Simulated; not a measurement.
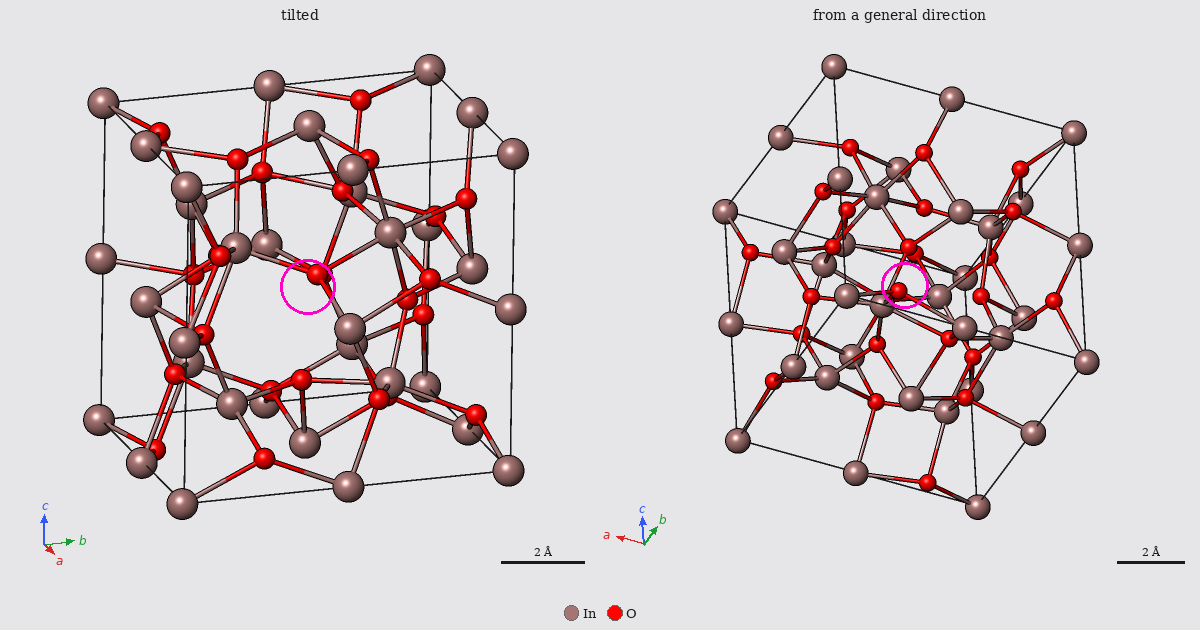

A ball-and-stick rendering, viewed slightly off an axis and from a general direction. The lines enclose the supercell; boundary atoms appear with their images. The host is In₂O₃, in a cell of 40 sites, and the cell carries a charge of -3. A ring marks the defect's site.

### Spot the defect.

An indium vacancy. Around the empty site lie six O at about 2.3 to 2.5 Å.

Results below were computed with DFT PBE, scalar-relativistic, plane waves, PAW; the settings were E_cut = 420 eV, a 2×2×2 k-point mesh, Gaussian smearing of 0.01 eV, collinear spins.

### Is there a net moment in the defective cell?

No net moment.

The atoms were relaxed in the host's cell with DFT PBE, scalar-relativistic, plane waves, PAW.

Cost: the PBE relaxation behind this (39 atoms in its input) needed 67 s on 4 threads of Arm Neoverse V2, with a peak memory of 2.3 GiB. The machine was shared with other jobs. The program was a development build.
